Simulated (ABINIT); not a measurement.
# Run report: N, dielectric calculation (part 1 of 3)

N (4 atoms in the cell), computed with Kohn-Sham DFT of a periodic cell, WC, PseudoDojo NC SR PBEsol v0.4.1 standard, no spin polarisation (ABINIT 10.8.3).

The structure derives from a Materials Project entry.

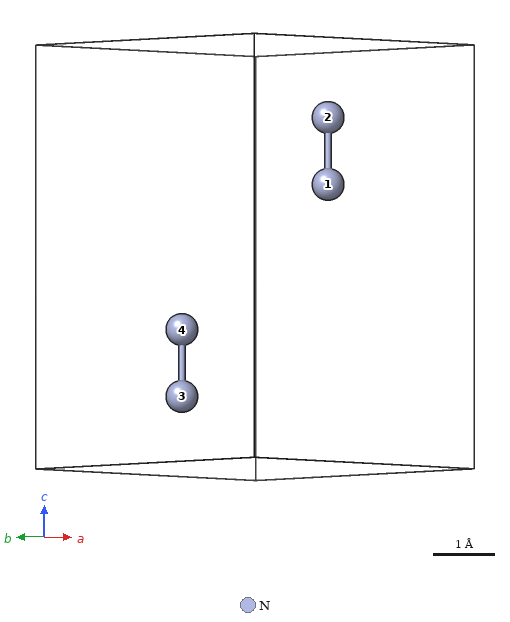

**Figure 1.** The structure as given in the input (ball-and-stick view of the cell of the calculation, seen at an oblique angle; atoms are numbered from 1 in the order of the input). An atom can appear more than once, as a periodic image. Near neighbours in the periodic cell (some may lie outside the picture): N has 1 N at 1.11 Å.

Input:
```
# Datasets
ndtset 3

# Pseudopotentials
pp_dirpath "./"
pseudos "N.upf"

# Structure
acell 7.8749287096 7.8749287096 13.2394278621
rprim
     1.0000000000     0.0000000000     0.0000000000
    -0.5000000000     0.8660254038     0.0000000000
     0.0000000000     0.0000000000     1.0000000000
ntypat 1
znucl 7
natom 4
typat 1 1 1 1
xred
            2/3            1/3   0.6710699600
            2/3            1/3   0.8289300400
            1/3            2/3   0.1710699600
            1/3            2/3   0.3289300400

# Plane-wave basis
ecut 42.0

# k points
ngkpt 4 4 2
nshiftk 1
shiftk 0.0 0.0 0.5

# Exchange and correlation
ixc 23

# Bands and occupations
nband 10
occopt 1

# SCF cycle
nstep 80
diemac 6.0

# Output
prteig 0
prtebands 0
prtwf 0
prtden 0
prtpot 0

# Dataset 1: ground state
kptopt1 1
tolvrs1 1.0e-15
prtwf1 1

# Dataset 2: derivatives of the wave functions by k
iscf2 -3
rfelfd2 2
rfdir2 1 1 1
getwfk2 1
kptopt2 2
nqpt2 1
qpt2 0.0 0.0 0.0
tolwfr2 1.0e-18
prtwf2 1

# Dataset 3: response at q = 0 to electric field
rfelfd3 3
rfdir3 1 1 1
getwfk3 1
getddk3 2
kptopt3 2
nqpt3 1
qpt3 0.0 0.0 0.0
tolvrs3 1.0e-10
```

File mrgddb.in:
```
merged_DDB
N
2
runo_DS1_DDB
runo_DS3_DDB
```

File anaddb.abi:
```
ddb_filepath "merged_DDB"
output_file "anaddb.abo"
outdata_prefix "ana"
asr 1
chneut 1
dipdip 1
dieflag 2
enunit 0
```

Command:
```bash
abinit run.abi > log 2>&1
mrgddb < mrgddb.in > mrgddb.log 2>&1
anaddb anaddb.abi > anaddb.log 2>&1
```

Output:
```
.Version 10.8.3 of ABINIT
 DATASET    1 : space group P6_3/m m c (#194); Bravais hP (primitive hexag.)
================================================================================
 Values of the parameters that define the memory need for DATASET  1.
     intxc =       0    ionmov =       0      iscf =       7    lmnmax =       4
     lnmax =       4     mgfft =      80  mpssoang =       2    mqgrid =    3863
     natom =       4  nloc_mem =       1    nspden =       1   nspinor =       1
    nsppol =       1      nsym =      24    n1xccc =    2501    ntypat =       1
    occopt =       1   xclevel =       2
       mpw =        9266          nfft =      184320          nkpt =           4
================================================================================
================================================================================

 DATASET    2 : space group P6_3/m m c (#194); Bravais hP (primitive hexag.)
================================================================================
 Values of the parameters that define the memory need for DATASET  2 (RF).
     intxc =       0      iscf =      -3    lmnmax =       4     lnmax =       4
     mgfft =      80  mpssoang =       2    mqgrid =    3863     natom =       4
  nloc_mem =       1    nspden =       1   nspinor =       1    nsppol =       1
      nsym =      24    n1xccc =    2501    ntypat =       1    occopt =       1
   xclevel =       2
      nfft =      184320          nkpt =          16
================================================================================
================================================================================

 DATASET    3 : space group P6_3/m m c (#194); Bravais hP (primitive hexag.)
================================================================================
 Values of the parameters that define the memory need for DATASET  3 (RF).
     intxc =       0      iscf =       7    lmnmax =       4     lnmax =       4
     mgfft =      80  mpssoang =       2    mqgrid =    3863     natom =       4
  nloc_mem =       1    nspden =       1   nspinor =       1    nsppol =       1
      nsym =      24    n1xccc =    2501    ntypat =       1    occopt =       1
   xclevel =       2
      nfft =      184320          nkpt =          16
================================================================================
================================================================================

--------------------------------------------------------------------------------
------------- Echo of variables that govern the present computation ------------
--------------------------------------------------------------------------------
 -outvars: echo values of preprocessed input variables --------
            acell      7.8749287096E+00  7.8749287096E+00  1.3239427862E+01 Bohr
              amu      1.40067400E+01
           diemac      6.00000000E+00
             ecut      4.20000000E+01 Hartree
           getddk1          0
           getddk2          0
           getddk3          2
           getwfk1          0
           getwfk2          1
           getwfk3          1
             iscf1          7
             iscf2         -3
             iscf3          7
              ixc          23
           jdtset        1    2    3
           kptopt1          1
           kptopt2          2
           kptopt3          2
         kptrlatt        4    0    0      0    4    0      0    0    2
          kptrlen      2.64788557E+01
            natom           4
            nband1         10
            nband2         10
            nband3         10
           ndtset           3
            ngfft          48      48      80
             nkpt1          4
             nkpt2         16
             nkpt3         16
             nqpt1          0
             nqpt2          1
             nqpt3          1
            nstep          80
             nsym          24
           ntypat           1
        optdriver1          0
        optdriver2          1
        optdriver3          1
           prtden           0
        prtebands           0
           prteig           0
            prtwf1          1
            prtwf2          1
            prtwf3          0
           rfelfd1          0
           rfelfd2          2
           rfelfd3          3
            rprim      1.0000000000E+00  0.0000000000E+00  0.0000000000E+00
                      -5.0000000000E-01  8.6602540380E-01  0.0000000000E+00
                       0.0000000000E+00  0.0000000000E+00  1.0000000000E+00
           shiftk      0.00000000E+00  0.00000000E+00  5.00000000E-01
          spgroup         194
           tolvrs1     1.00000000E-15
           tolvrs2     0.00000000E+00
           tolvrs3     1.00000000E-10
           tolwfr1     0.00000000E+00
           tolwfr2     1.00000000E-18
           tolwfr3     0.00000000E+00
            typat      1  1  1  1
           xangst      2.0836164039E+00  1.2029764917E+00  4.7015184920E+00
                       2.0836164039E+00  1.2029764917E+00  5.8074867659E+00
                       1.2246662309E-18  2.4059529834E+00  1.1985167394E+00
                       1.2246662309E-18  2.4059529834E+00  2.3044850132E+00
            xcart      3.9374643548E+00  2.2732961052E+00  8.8845823258E+00
                       3.9374643548E+00  2.2732961052E+00  1.0974559467E+01
                       2.3142837720E-18  4.5465922104E+00  2.2648683948E+00
                       2.3142837720E-18  4.5465922104E+00  4.3548455363E+00
             xred      6.6666666667E-01  3.3333333333E-01  6.7106996000E-01
                       6.6666666667E-01  3.3333333333E-01  8.2893004000E-01
                       3.3333333333E-01  6.6666666667E-01  1.7106996000E-01
                       3.3333333333E-01  6.6666666667E-01  3.2893004000E-01
            znucl        7.00000

================================================================================

 chkinp: Checking input parameters for consistency, jdtset=   1.

 chkinp: Checking input parameters for consistency, jdtset=   2.

 chkinp: Checking input parameters for consistency, jdtset=   3.

================================================================================
== DATASET  1 ==================================================================

--- !DatasetInfo
iteration_state: {dtset: 1, }
dimensions: {natom: 4, nkpt: 4, mband: 10, nsppol: 1, nspinor: 1, nspden: 1, mpw: 9266, }
cutoff_energies: {ecut:  42.0, pawecutdg:  -1.0, }
electrons: {nelect:   2.00000000E+01, charge:   0.00000000E+00, occopt:   1.00000000E+00, tsmear:   1.00000000E-02, }
meta: {optdriver: 0, ionmov: 0, optcell: 0, iscf: 7, paral_kgb: 0, }
...

 Exchange-correlation functional for the present dataset will be:
  GGA: Wu Cohen functional - ixc=23
  Z. Wu and R. E. Cohen, PRB 73, 235116 (2006)

 Real(R)+Recip(G) space primitive vectors, cartesian coordinates (Bohr,Bohr^-1):
 R(1)=  7.8749287  0.0000000  0.0000000  G(1)=  0.1269853  0.0733150  0.0000000
 R(2)= -3.9374644  6.8198883  0.0000000  G(2)=  0.0000000  0.1466300  0.0000000
 R(3)=  0.0000000  0.0000000 13.2394279  G(3)=  0.0000000  0.0000000  0.0755320
 Unit cell volume ucvol=  7.1103849E+02 bohr^3
 Angles (23,13,12)=  9.00000000E+01  9.00000000E+01  1.20000000E+02 degrees

 getcut: wavevector=  0.0000  0.0000  0.0000  ngfft=  48  48  80
         ecut(hartree)=     42.000   => boxcut(ratio)=   2.07124

--- Pseudopotential description ------------------------------------------------
- pspini: atom type   1  psp file is ./N.upf
   7.00000   5.00000  180301                  znucl, zion, pspdat
12 -116133 1 -1 1058                          pspcod,pspxc,lmax,lloc,mmax
     nproj     2     2

   4.21206786E+02                                ecore*ucvol(ha*bohr**3)
--------------------------------------------------------------------------------

================================================================================

--- !BeginCycle
iteration_state: {dtset: 1, }
solver: {iscf: 7, nstep: 80, nline: 4, wfoptalg: 0, }
tolerances: {tolvrs: 1.00E-15, }
...

     iter   Etot(hartree)      deltaE(h)  residm     vres2
 ETOT  1  -41.208641924104    -4.121E+01 1.425E-01 4.526E+02
 ETOT  2  -41.406622056294    -1.980E-01 2.703E-04 1.911E+02
 ETOT  3  -41.410574933295    -3.953E-03 6.347E-05 4.305E+01
 ETOT  4  -41.410763603318    -1.887E-04 4.280E-06 2.409E+00
 ETOT  5  -41.410794179744    -3.058E-05 2.663E-07 3.879E-01
 ETOT  6  -41.410795106935    -9.272E-07 3.848E-09 3.756E-03
 ETOT  7  -41.410795158851    -5.192E-08 2.512E-10 3.642E-04
 ETOT  8  -41.410795160163    -1.312E-09 2.479E-11 5.929E-06
 ETOT  9  -41.410795160240    -7.702E-11 2.891E-12 7.359E-07
 ETOT 10  -41.410795160240    -7.248E-13 1.164E-13 2.512E-08
 ETOT 11  -41.410795160245    -4.597E-12 9.468E-15 4.504E-10
 ETOT 12  -41.410795160242     2.935E-12 6.810E-16 1.562E-11
 ETOT 13  -41.410795160241     8.242E-13 1.354E-17 8.644E-13
 ETOT 14  -41.410795160241     7.105E-15 2.130E-19 4.682E-14
 ETOT 15  -41.410795160244    -2.537E-12 2.247E-20 5.672E-15
 ETOT 16  -41.410795160245    -1.307E-12 5.532E-21 1.031E-15
 ETOT 17  -41.410795160245    -1.421E-13 2.507E-22 2.021E-17

 At SCF step   17       vres2   =  2.02E-17 < tolvrs=  1.00E-15 =>converged.

 Cartesian components of stress tensor (hartree/bohr^3)
  sigma(1 1)= -1.16338159E-05  sigma(3 2)=  0.00000000E+00
  sigma(2 2)= -1.16338159E-05  sigma(3 1)=  0.00000000E+00
  sigma(3 3)=  4.44277598E-05  sigma(2 1)=  0.00000000E+00

--- !ResultsGS
iteration_state: {dtset: 1, }
comment   : Summary of ground state results
lattice_vectors:
- [  7.8749287,   0.0000000,   0.0000000, ]
- [ -3.9374644,   6.8198883,   0.0000000, ]
- [  0.0000000,   0.0000000,  13.2394279, ]
lattice_lengths: [   7.87493,    7.87493,   13.23943, ]
lattice_angles: [ 90.000,  90.000, 120.000, ] # degrees, (23, 13, 12)
lattice_volume:   7.1103849E+02
convergence: {deltae: -1.421E-13, res2:  2.021E-17, residm:  2.507E-22, diffor: null, }
etotal    :  -4.14107952E+01
entropy   :   0.00000000E+00
fermie    :  -2.52263075E-01
cartesian_stress_tensor: # hartree/bohr^3
- [ -1.16338159E-05,   0.00000000E+00,   0.00000000E+00, ]
- [  0.00000000E+00,  -1.16338159E-05,   0.00000000E+00, ]
- [  0.00000000E+00,   0.00000000E+00,   4.44277598E-05, ]
pressure_GPa:  -2.0752E-01
xred      :
- [  6.6667E-01,   3.3333E-01,   6.7107E-01,  N]
- [  6.6667E-01,   3.3333E-01,   8.2893E-01,  N]
- [  3.3333E-01,   6.6667E-01,   1.7107E-01,  N]
- [  3.3333E-01,   6.6667E-01,   3.2893E-01,  N]
cartesian_forces: # hartree/bohr
- [ -3.41926298E-28,   2.09255915E-27,   1.02968341E-02, ]
- [  3.41926298E-28,   1.69773667E-27,  -1.02968341E-02, ]
- [  6.83852597E-29,  -2.25048814E-27,   1.02968341E-02, ]
- [ -6.83852597E-29,  -1.53980767E-27,  -1.02968341E-02, ]
force_length_stats: {min:   1.02968341E-02, max:   1.02968341E-02, mean:   1.02968341E-02, }
...

 Integrated electronic density in atomic spheres:
 ------------------------------------------------
 Atom  Sphere_radius  Integrated_density
    1        2.00000          5.74005111
    2        2.00000          5.74005111
    3        2.00000          5.74005111
    4        2.00000          5.74005111
================================================================================

 ----iterations are completed or convergence reached----

 Mean square residual over all n,k,spin=   10.442E-23; max=  25.067E-23
 reduced coordinates (array xred) for    4 atoms
       0.666666666667      0.333333333333      0.671069960000
       0.666666666667      0.333333333333      0.828930040000
       0.333333333333      0.666666666667      0.171069960000
       0.333333333333      0.666666666667      0.328930040000
 rms dE/dt=  7.8707E-02; max dE/dt=  1.3632E-01; dE/dt below (all hartree)
    1       0.000000000000     -0.000000000000     -0.136324191878
    2       0.000000000000     -0.000000000000      0.136324191878
    3       0.000000000000      0.000000000000     -0.136324191878
    4       0.000000000000      0.000000000000      0.136324191878

 cartesian coordinates (angstrom) at end:
    1      2.08361640388949     1.20297649169514     4.70151849203777
    2      2.08361640388949     1.20297649169514     5.80748676585912
    3      0.00000000000000     2.40595298339027     1.19851673940547
    4      0.00000000000000     2.40595298339027     2.30448501322682

 cartesian forces (hartree/bohr) at end:
    1     -0.00000000000000     0.00000000000000     0.01029683407004
    2      0.00000000000000     0.00000000000000    -0.01029683407004
    3      0.00000000000000    -0.00000000000000     0.01029683407004
    4     -0.00000000000000    -0.00000000000000    -0.01029683407004
 frms,max,avg= 5.9448799E-03 1.0296834E-02   0.000E+00  0.000E+00  0.000E+00 h/b

 cartesian forces (eV/Angstrom) at end:
    1     -0.00000000000000     0.00000000000000     0.52948449670126
    2      0.00000000000000     0.00000000000000    -0.52948449670126
    3      0.00000000000000    -0.00000000000000     0.52948449670126
    4     -0.00000000000000    -0.00000000000000    -0.52948449670126
 frms,max,avg= 3.0569802E-01 5.2948450E-01   0.000E+00  0.000E+00  0.000E+00 e/A
 length scales=  7.874928709600  7.874928709600 13.239427862100 bohr
              =  4.167232807779  4.167232807779  7.006003505265 angstroms
 Fermi (or HOMO) energy (hartree) =  -0.25226   Average Vxc (hartree)=  -0.20969
 Eigenvalues (hartree) for nkpt=   4  k points:
 kpt#   1, nband= 10, wtk=  0.06250, kpt=  0.0000  0.0000  0.2500 (reduced coord)
  -0.92698   -0.92635   -0.39396   -0.37549   -0.31227   -0.31227   -0.30976   -0.30976
  -0.27973   -0.25226
 prteigrs : prtvol=0 or 1, do not print more k-points.

--- !EnergyTerms
iteration_state     : {dtset: 1, }
comment             : Components of total free energy in Hartree
kinetic             :  2.70434917929476E+01
hartree             :  1.88449223559279E+01
xc                  : -1.17551236332839E+01
Ewald energy        : -1.55734948331313E+01
psp_core            :  5.92382538247991E-01
local_psp           : -5.70247711272555E+01
non_local_psp       : -3.53820225369799E+00
total_energy        : -4.14107951602452E+01
total_energy_eV     : -1.12684514185863E+03
band_energy         : -8.81238576128307E+00
...

 Cartesian components of stress tensor (hartree/bohr^3)
  sigma(1 1)= -1.16338159E-05  sigma(3 2)=  0.00000000E+00
  sigma(2 2)= -1.16338159E-05  sigma(3 1)=  0.00000000E+00
  sigma(3 3)=  4.44277598E-05  sigma(2 1)=  0.00000000E+00

-Cartesian components of stress tensor (GPa)         [Pressure= -2.0752E-01 GPa]
- sigma(1 1)= -3.42278681E-01  sigma(3 2)=  0.00000000E+00
- sigma(2 2)= -3.42278682E-01  sigma(3 1)=  0.00000000E+00
- sigma(3 3)=  1.30710982E+00  sigma(2 1)=  0.00000000E+00

================================================================================
== DATASET  2 ==================================================================

--- !DatasetInfo
iteration_state: {dtset: 2, }
dimensions: {natom: 4, nkpt: 16, mband: 10, nsppol: 1, nspinor: 1, nspden: 1, mpw: 9266, }
cutoff_energies: {ecut:  42.0, pawecutdg:  -1.0, }
electrons: {nelect:   2.00000000E+01, charge:   0.00000000E+00, occopt:   1.00000000E+00, tsmear:   1.00000000E-02, }
meta: {optdriver: 1, rfelfd: 2, }
...

 mkfilename : getwfk/=0, take file _WFK from output of DATASET   1.

 Exchange-correlation functional for the present dataset will be:
  GGA: Wu Cohen functional - ixc=23
  Z. Wu and R. E. Cohen, PRB 73, 235116 (2006)

 Real(R)+Recip(G) space primitive vectors, cartesian coordinates (Bohr,Bohr^-1):
 R(1)=  7.8749287  0.0000000  0.0000000  G(1)=  0.1269853  0.0733150  0.0000000
 R(2)= -3.9374644  6.8198883  0.0000000  G(2)=  0.0000000  0.1466300  0.0000000
 R(3)=  0.0000000  0.0000000 13.2394279  G(3)=  0.0000000  0.0000000  0.0755320
 Unit cell volume ucvol=  7.1103849E+02 bohr^3
 Angles (23,13,12)=  9.00000000E+01  9.00000000E+01  1.20000000E+02 degrees
 setup1 : take into account q-point for computing boxcut.

 getcut: wavevector=  0.0000  0.0000  0.0000  ngfft=  48  48  80
         ecut(hartree)=     42.000   => boxcut(ratio)=   2.07124
--------------------------------------------------------------------------------

 ==>  initialize data related to q vector <==

 The list of irreducible perturbations for this q vector is:
    1)    idir= 1    ipert=   5
    2)    idir= 2    ipert=   5
    3)    idir= 3    ipert=   5
```

Cost: a run of the ABINIT calculation behind this (4 atoms in its input) took 3.9 min on one thread of Arm Neoverse V1. The host was shared with other jobs.
